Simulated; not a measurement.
# EuBr₃: which moments are parallel?

EuBr₃ (space group Cmcm, No. 63). Collinear spins, PBEsol+U. Red arrows stand for moments up, blue ones for moments down; the arrows' direction in space is only a way to draw them. Other atoms are drawn small. Thin lines mark a cell that repeats in the calculation.

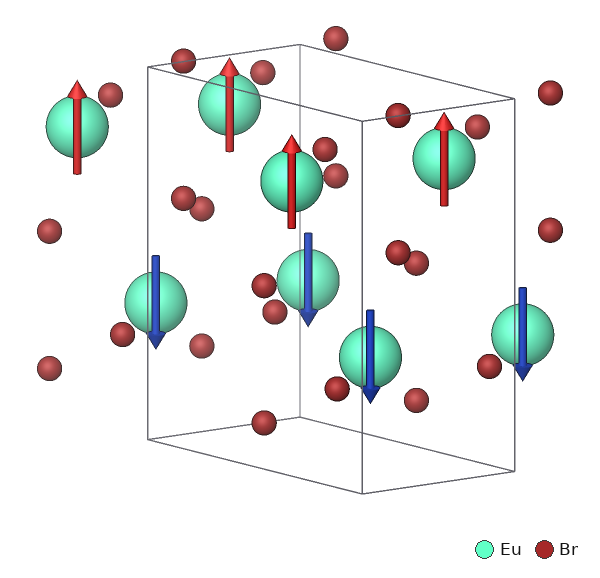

The Eu atoms carry 6.40 μB each, as the program attributes them to the atoms. Counted once each, as many moments point up as down, so the order is antiferromagnetic; the picture shows some atoms more than once. Seen from any one Eu atom, both Eu at 4.12 Å are parallel; all four Eu at 5.01 Å are antiparallel. One run doesn't tell whether another order has a lower energy.

Run time: 1.9 min on 4 threads of Arm Neoverse V1, shared host (SCF, PBEsol+U, spin-polarised, EuBr3, 8 atoms, k-mesh 8×8×4, cutoff 420 eV).
